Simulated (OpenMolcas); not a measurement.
**W³⁺ among point charges: CASSCF and CASPT2 levels and susceptibility**

Aim: the splitting of the states of W³⁺ in the field of 6 point charges, its lowest levels with spin-orbit coupling and its magnetic susceptibility.

Program: OpenMolcas 26.06. Level of theory: state-averaged CASSCF and CASPT2, spin-orbit coupling by RASSI with atomic mean-field integrals. These are calculated values, not measurements, unless marked.

### Step 1. The system

```
Species                           : W³⁺ (tungsten, Z = 74, 71 electrons)
Basis                             : ANO-RCC-VDZP [7s6p4d2f1g], 68 functions
Scalar Hamiltonian                : DKH2, point nucleus
Inactive shells                   : 1s 2s 2p 3s 3p 3d 4s 4p 4d 4f 5s 5p
Active space                      : 3 electrons in 5 orbitals (5d)
Some configurations of this space : 5d3
Orbitals                          : optimised for each spin and parity, averaged over all roots
```

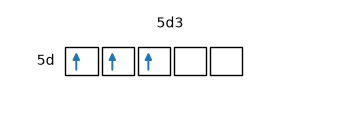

Outer shells as boxes.

The ion sits among 6 point charges of -0.5 e arranged as a tetragonal octahedron (D4h), 2.02 Å from the ion, with the axial distance 2.202 Å.

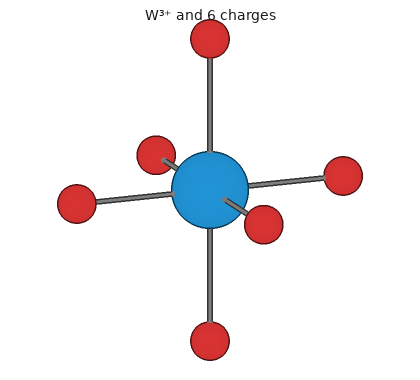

The ion and the point charges (red).

The work runs as a chain of OpenMolcas steps in one folder; each step below is one input file. Labels, J, g values, rates, χT and fits are worked out afterwards by a script from the matrices that RASSI stores. The input lists half of the charges; inversion (Group=XYZ) makes the rest.

### Step 2. Basis and integrals

The input, a.inp:

```
&GATEWAY
Coord
1

W 0.0 0.0 0.0
Basis=ANO-RCC-VDZP
Group=XYZ
NoMove
AngMom=0.0 0.0 0.0
AMFI
XField
3 Angstrom 0
2.020000 0.000000 0.000000 -0.500000
0.000000 2.020000 0.000000 -0.500000
0.000000 0.000000 2.201800 -0.500000
&SEWARD
```

The log of the run:

```text
Basis set label: W.ANO-RCC...7S6P4D2F1G.

      Electronic valence basis set:
      ------------------
      Associated Effective Charge  74.000000 au
      Associated Actual Charge     74.000000 au
      Nuclear Model: Point charge

      Shell  nPrim  nBasis  Cartesian Spherical Contaminant
         s      24       7        X
         p      21       6        X
         d      15       4                 X
         f      11       2                 X
         g       4       1                 X
                  Relativistic Douglas-Kroll-Hess integrals:
                    - DKH order of Hamiltonian: 2
                    - DKH order of Properties : 0
                  Atomic mean-field integrals
```

### Step 3. Reference wave functions, quartets of even parity, 10 roots

The input, a.inp:

```
&RASSCF
FileOrb=start.orb
Symmetry=1
Spin=4
nActEl=3 0 0
Inactive=15 19
Ras2=5 0
CIRoot=10 10 1
SDav=10
CIMx=300
Iter=120 100
PrWF=0.3
OrbListing=Nothing
MaxOrb=0
>>> COPY $Project.JobIph JOB001
```

start.orb holds the contracted functions of the basis, ordered by shell, or the orbitals of the step before.

The log of the run, shortened:

```text
[...]
      Number of active orbitals                  5
[...]
      Spin quantum number                      1.5
[...]
      Active orbitals                            5   0
[...]
      Number of CSFs                            10
      Number of root(s) required                10
[...]
      Convergence after 13 iterations
[...]
      Natural orbitals and occupation numbers for root  1
      sym 1:   1.000000   1.000000   0.000000   1.000000  -0.000000
      Natural orbitals and occupation numbers for root  2
      sym 1:   1.000000   0.030423   0.969577   0.969577   0.030423
      Natural orbitals and occupation numbers for root  3
      sym 1:   1.000000   0.969577   0.969577   0.030423   0.030423
::    RASSCF root number  1 Total energy: -16127.97926137
::    RASSCF root number  2 Total energy: -16127.96179015
::    RASSCF root number  3 Total energy: -16127.96179015
[...]
::    RASSCF root number  7 Total energy: -16127.94552027
::    RASSCF root number  8 Total energy: -16127.90740708
::    RASSCF root number  9 Total energy: -16127.90213195
::    RASSCF root number 10 Total energy: -16127.90213195
```

### Step 4. Reference wave functions, doublets of even parity, 40 roots

The input, a.inp:

```
&RASSCF
FileOrb=start.orb
Symmetry=1
Spin=2
nActEl=3 0 0
Inactive=15 19
Ras2=5 0
CIRoot=40 40 1
SDav=40
CIMx=300
Iter=120 100
PrWF=0.3
OrbListing=Nothing
MaxOrb=0
>>> COPY $Project.JobIph JOB002
```

The log of the run, shortened:

```text
[...]
      Number of active orbitals                  5
[...]
      Spin quantum number                      0.5
[...]
      Active orbitals                            5   0
[...]
      Number of CSFs                            40
      Number of root(s) required                40
[...]
      Convergence after  9 iterations
[...]
      Natural orbitals and occupation numbers for root  1
      sym 1:   0.905480   0.981242   0.088117   0.981242   0.043919
      Natural orbitals and occupation numbers for root  2
      sym 1:   0.989470   0.940616   0.057205   0.940616   0.072093
      Natural orbitals and occupation numbers for root  3
      sym 1:   0.896208   0.960707   0.057781   0.960707   0.124598
::    RASSCF root number  1 Total energy: -16127.91838786
::    RASSCF root number  2 Total energy: -16127.91809088
::    RASSCF root number  3 Total energy: -16127.91585718
[...]
::    RASSCF root number 27 Total energy: -16127.86054069
::    RASSCF root number 28 Total energy: -16127.85610763
::    RASSCF root number 29 Total energy: -16127.83856204
::    RASSCF root number 30 Total energy: -16127.83841994
```

### Step 5. State interaction with spin-orbit coupling

The input, a.inp:

```
&RASSI
NrOfJobIphs=2 10 40
1 2 3 4 5 6 7 8 9 10
1 2 3 4 5 6 7 8 9 10 11 12 13 14 15 16 17 18 19 20 21 22 23 24 25 26 27
28 29 30 31 32 33 34 35 36 37 38 39 40
IphNames
JOB001
JOB002
EJob
SpinOrbit
DIPRint=1.0
SOCoupling=1000.0
Subsets=2
Property=9
'ANGMOM' 1 'ANGMOM' 2 'ANGMOM' 3 'MLTPL  1' 1 'MLTPL  1' 2 'MLTPL  1' 3
'AMFI' 1 'AMFI' 2 'AMFI' 3
SOProperty=3
'ANGMOM' 1 'ANGMOM' 2 'ANGMOM' 3
```

The log of the run:

```text
SPIN-FREE ENERGIES:
  (Shifted by EMIN (a.u.) =     -16127.9792613748)

 SF State       Relative EMIN(au)   Rel lowest level(eV)    D:o, cm**(-1)      L_eff

     1             0.0000000000        0.0000000000              0.0000         3.0
     2             0.0174712229        0.4754161934           3834.4902         3.0
     3             0.0174712229        0.4754161934           3834.4902         3.0
     4             0.0212160577        0.5773183401           4656.3864         3.0
     5             0.0314402302        0.8555322485           6900.3329         2.9
     6             0.0337411023        0.9181421664           7405.3160         3.0
     7             0.0337411023        0.9181421664           7405.3160         3.0
    11             0.0608735174        1.6564527935          13360.1928         4.0
    12             0.0611704969        1.6645340183          13425.3723         4.0
    13             0.0634041932        1.7253159916          13915.6119         4.0
    14             0.0634150349        1.7256110072          13917.9914         4.1
    15             0.0634150349        1.7256110072          13917.9914         4.1
     8             0.0718542947        1.9552549669          15770.1948         1.3
    16             0.0725738862        1.9748360500          15928.1269         4.0
    17             0.0754174555        2.0522135104          16552.2182         3.7
    18             0.0754174555        2.0522135104          16552.2182         3.7
    19             0.0765046437        2.0817974088          16790.8285         3.8
    10             0.0771294228        2.0987985142          16927.9516         1.1
     9             0.0771294228        2.0987985142          16927.9516         1.1
    20             0.0817447789        2.2243887534          17940.9052         4.3
    21             0.0817447789        2.2243887534          17940.9052         4.3
    22             0.0835171973        2.2726187134          18329.9061         4.5
    23             0.0850279697        2.3137289246          18661.4823         4.4
    24             0.0889756679        2.4211512649          19527.9019         3.9
    25             0.0889756679        2.4211512649          19527.9019         3.9
    26             0.0915698898        2.4917436406          20097.2678         3.9
    27             0.0932455247        2.5373399872          20465.0272         3.9
    28             0.0961809166        2.6172160720          21109.2712         2.7
    29             0.0995189455        2.7080484657          21841.8839         3.6
    30             0.0995189455        2.7080484657          21841.8839         3.6
    31             0.1034120293        2.8139846705          22696.3170         4.8
    32             0.1034120293        2.8139846705          22696.3170         4.8
    33             0.1050258714        2.8578995536          23050.5144         3.0
    34             0.1067609132        2.9051124445          23431.3121         4.8
    35             0.1128256846        3.0701432808          24762.3755         3.3
    36             0.1128256846        3.0701432808          24762.3755         3.3
    37             0.1187206800        3.2305542788          26056.1775         3.6
    38             0.1231537409        3.3511840120          27029.1219         3.7
    39             0.1406993359        3.8286239747          30879.9349         3.0
    40             0.1408414398        3.8324908167          30911.1231         3.0
Eigenvalues of complex Hamiltonian:
   -----------------------------------
  (Shifted by EMIN (a.u.) =     -16127.9792613748)

 SO State       Relative EMIN(au)   Rel lowest level(eV)    D:o, cm**(-1)     J-value

     1            -0.0226131050        0.0000000000              0.0000         1.2
     2            -0.0226131050        0.0000000000              0.0000         1.2
     3            -0.0212275548        0.0377027431            304.0931         1.7
     4            -0.0212275548        0.0377027431            304.0931         1.7
     5            -0.0015103636        0.5742348486           4631.5164         1.7
     6            -0.0015103636        0.5742348486           4631.5164         1.7
     7            -0.0004156786        0.6040227442           4871.7720         2.4
     8            -0.0004156786        0.6040227442           4871.7720         2.4
     9             0.0048723345        0.7479169117           6032.3567         1.9
    10             0.0048723345        0.7479169117           6032.3567         1.9
    11             0.0140651527        0.9980662383           8049.9471         3.1
    12             0.0140651527        0.9980662383           8049.9471         3.1
    13             0.0156921114        1.0423380381           8407.0232         2.9
    14             0.0156921114        1.0423380381           8407.0232         2.9
    15             0.0171413518        1.0817738809           8725.0948         2.3
    16             0.0171413518        1.0817738809           8725.0948         2.3
    17             0.0222144688        1.2198204254           9838.5152         2.8
    18             0.0222144688        1.2198204254           9838.5152         2.8
    19             0.0284267182        1.3888643432          11201.9464         3.1
    20             0.0284267182        1.3888643432          11201.9464         3.1
    21             0.0290907694        1.4069340974          11347.6888         3.5
    22             0.0290907694        1.4069340974          11347.6888         3.5
    23             0.0317866033        1.4802914754          11939.3559         2.8
    24             0.0317866033        1.4802914754          11939.3559         2.8
    25             0.0330555947        1.5148224912          12217.8674         3.5
    26             0.0330555947        1.5148224912          12217.8674         3.5
    27             0.0377153830        1.6416217887          13240.5727         3.2
    28             0.0377153830        1.6416217887          13240.5727         3.2
    29             0.0467830394        1.8883652898          15230.6932         2.4
    30             0.0467830394        1.8883652898          15230.6932         2.4
    31             0.0477732820        1.9153111642          15448.0263         2.0
    32             0.0477732820        1.9153111642          15448.0263         2.0
    33             0.0490163786        1.9491375457          15720.8545         2.0
    34             0.0490163786        1.9491375457          15720.8545         2.0
    35             0.0566088994        2.1557405623          17387.2202         2.8
    36             0.0566088994        2.1557405623          17387.2202         2.8
    37             0.0572523375        2.1732494034          17528.4385         3.5
    38             0.0572523375        2.1732494034          17528.4385         3.5
    39             0.0627545209        2.3229714411          18736.0282         2.6
    40             0.0627545209        2.3229714411          18736.0282         2.6
    41             0.0644578756        2.3693220857          19109.8714         3.6
Weights of the five most important spin-orbit-free states for each spin-orbit state.

 SO State  Total energy (au)           Spin-free states, spin, and weights
 -------------------------------------------------------------------------------------------------------
    1        -0.022613       1 1.5  0.4537    3 1.5  0.1613    2 1.5  0.1613    4 1.5  0.0529    6 1.5  0.0318
    2        -0.022613       1 1.5  0.4537    3 1.5  0.1613    2 1.5  0.1613    4 1.5  0.0529    6 1.5  0.0318
    3        -0.021228       1 1.5  0.4973    4 1.5  0.1484    2 1.5  0.0768    3 1.5  0.0768    5 1.5  0.0497
    4        -0.021228       1 1.5  0.4973    4 1.5  0.1484    2 1.5  0.0768    3 1.5  0.0768    5 1.5  0.0497
    5        -0.001510       2 1.5  0.1922    3 1.5  0.1922    1 1.5  0.1731    4 1.5  0.1294    6 1.5  0.1218
    6        -0.001510       2 1.5  0.1922    3 1.5  0.1922    1 1.5  0.1731    4 1.5  0.1294    6 1.5  0.1218
    7        -0.000416       5 1.5  0.2187    3 1.5  0.1783    2 1.5  0.1783    1 1.5  0.1747    7 1.5  0.0736
    8        -0.000416       5 1.5  0.2187    3 1.5  0.1783    2 1.5  0.1783    1 1.5  0.1747    7 1.5  0.0736
    9         0.004872       4 1.5  0.3341    2 1.5  0.1524    3 1.5  0.1524    7 1.5  0.1059    6 1.5  0.1059
   10         0.004872       4 1.5  0.3341    2 1.5  0.1524    3 1.5  0.1524    7 1.5  0.1059    6 1.5  0.1059
   11         0.014065       1 1.5  0.2697    2 1.5  0.2173    3 1.5  0.2173    5 1.5  0.1371    7 1.5  0.0328
   12         0.014065       1 1.5  0.2697    2 1.5  0.2173    3 1.5  0.2173    5 1.5  0.1371    7 1.5  0.0328
```

These steps took 12 s in all on 1 thread, shared host.

States without spin-orbit coupling:

```csv
state,degeneracy,E (cm-1),free-ion L (%)
4B1,1,0,F (100)
4E,2,3834,F (99)
4B2,1,4656,F (100)
4A2,1,6900,F (91)
4E,2,7405,F (99)
2A1,1,13360,G (75)
2B1,1,13425,G (74)
2A2,1,13916,G (62)
2E,2,13918,G (64)
4A2,1,15770,P (91)
2A1,1,15928,G (99)
2E,2,16552,G (78)
2B2,1,16791,G (70)
4E,2,16928,P (98)
2E,2,17941,H (62)
2B2,1,18330,H (65)
2A2,1,18661,H (65)
2E,2,19528,H (56)
2B1,1,20097,H (53)
2A1,1,20465,H (53)
2A2,1,21109,P (66)
2E,2,21842,H (46)
2E,2,22696,H (78)
2B2,1,23051,D (71)
```

With spin-orbit coupling:

```json
{"E (cm-1)": "0.0", "Degeneracy": "2", "Label": "E3/2", "2S+1": "4", "g": "0.54 1.32 1.32"}
{"E (cm-1)": "304.1", "Degeneracy": "2", "Label": "E1/2", "2S+1": "4", "g": "0.88 0.88 1.59"}
{"E (cm-1)": "4632", "Degeneracy": "2", "Label": "E3/2", "2S+1": "4", "g": "2.60 2.65 2.65"}
{"E (cm-1)": "4872", "Degeneracy": "2", "Label": "E1/2", "2S+1": "4", "g": "1.90 3.14 3.14"}
{"E (cm-1)": "6032", "Degeneracy": "2", "Label": "E3/2", "2S+1": "4", "g": "0.59 0.61 0.61"}
{"E (cm-1)": "8050", "Degeneracy": "2", "Label": "E3/2", "2S+1": "4", "g": "0.08 4.10 4.10"}
{"E (cm-1)": "8407", "Degeneracy": "2", "Label": "E1/2", "2S+1": "4", "g": "2.11 3.32 3.32"}
{"E (cm-1)": "8725", "Degeneracy": "2", "Label": "E1/2", "2S+1": "4", "g": "1.20 1.20 5.67"}
{"E (cm-1)": "9839", "Degeneracy": "2", "Label": "E3/2", "2S+1": "4", "g": "0.48 2.70 2.70"}
{"E (cm-1)": "11202", "Degeneracy": "2", "Label": "E1/2", "2S+1": "4", "g": "0.59 0.59 5.26"}
{"E (cm-1)": "11348", "Degeneracy": "2", "Label": "E3/2", "2S+1": "4", "g": "0.35 4.31 4.31"}
{"E (cm-1)": "11939", "Degeneracy": "2", "Label": "E1/2", "2S+1": "4", "g": "0.58 0.58 5.14"}
{"E (cm-1)": "12218", "Degeneracy": "2", "Label": "E3/2", "2S+1": "4", "g": "2.11 4.31 4.31"}
{"E (cm-1)": "13241", "Degeneracy": "2", "Label": "E1/2", "2S+1": "4", "g": "4.15 4.15 4.95"}
{"E (cm-1)": "15231", "Degeneracy": "2", "Label": "E3/2", "2S+1": "4", "g": "0.76 0.76 3.36"}
{"E (cm-1)": "15448", "Degeneracy": "2", "Label": "E1/2", "2S+1": "4", "g": "0.76 0.80 0.80"}
{"E (cm-1)": "15721", "Degeneracy": "2", "Label": "E1/2", "2S+1": "2", "g": "0.51 0.51 2.42"}
{"E (cm-1)": "17387", "Degeneracy": "2", "Label": "E1/2", "2S+1": "2", "g": "1.15 1.15 3.77"}
{"E (cm-1)": "17528", "Degeneracy": "2", "Label": "E3/2", "2S+1": "2", "g": "0.90 3.26 3.26"}
{"E (cm-1)": "18736", "Degeneracy": "2", "Label": "E1/2", "2S+1": "2", "g": "0.69 0.78 0.78"}
{"E (cm-1)": "19110", "Degeneracy": "2", "Label": "E3/2", "2S+1": "2", "g": "1.23 3.45 3.45"}
{"E (cm-1)": "19396", "Degeneracy": "2", "Label": "E1/2", "2S+1": "2", "g": "1.54 1.54 3.88"}
{"E (cm-1)": "20172", "Degeneracy": "2", "Label": "E3/2", "2S+1": "2", "g": "0.56 0.56 2.98"}
{"E (cm-1)": "20768", "Degeneracy": "2", "Label": "E1/2", "2S+1": "2", "g": "0.69 0.69 1.89"}
```

The table of states holds 24 of 37 computed; the rest, higher up, is left out. Principal g values are given for doublets only; a zero marks a field direction without first-order Zeeman splitting.

Powder χT (cm³ K/mol): 0.12 at 2 K, 0.12 at 5 K, 0.12 at 10 K, 0.12 at 20 K, 0.13 at 50 K, 0.13 at 100 K, 0.14 at 150 K, 0.15 at 200 K, 0.16 at 250 K, 0.17 at 300 K.

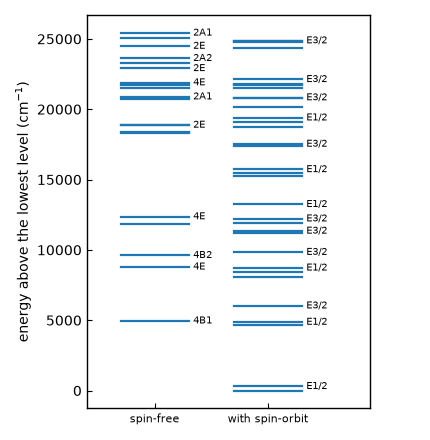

The states in the field without (left) and with (right) spin-orbit coupling.

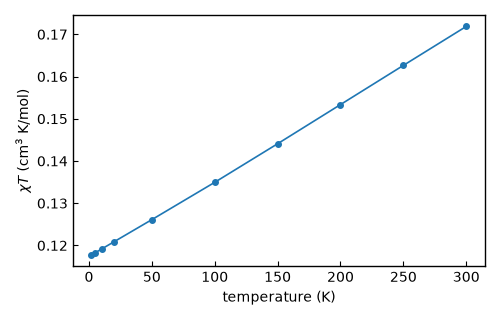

χT against temperature.

Orbitals of the lowest block (energies include the constant potential of the surroundings):

```csv
shell,space,energy (hartree),mean occupation,⟨r²⟩ (bohr²)
1s,inactive,-2563.9052,2.000,0.000431
2s,inactive,-448.2517,2.000,0.00704
2p,inactive,-393.5909,6.000,0.00582
3s,inactive,-105.7603,2.000,0.0460
3p,inactive,-89.1714,6.000,0.0466
3d,inactive,-69.2970,10.000,0.0390
4s,inactive,-23.2509,2.000,0.229
4p,inactive,-17.6807,6.000,0.259
4d,inactive,-10.3311,10.000,0.304
4f,inactive,-2.1500,14.000,0.445
5s,inactive,-3.7463,2.000,1.32
5p,inactive,-2.2395,6.000,1.75
5d,RAS2,,3.000,3.78
```

[end of part 1 of 2]
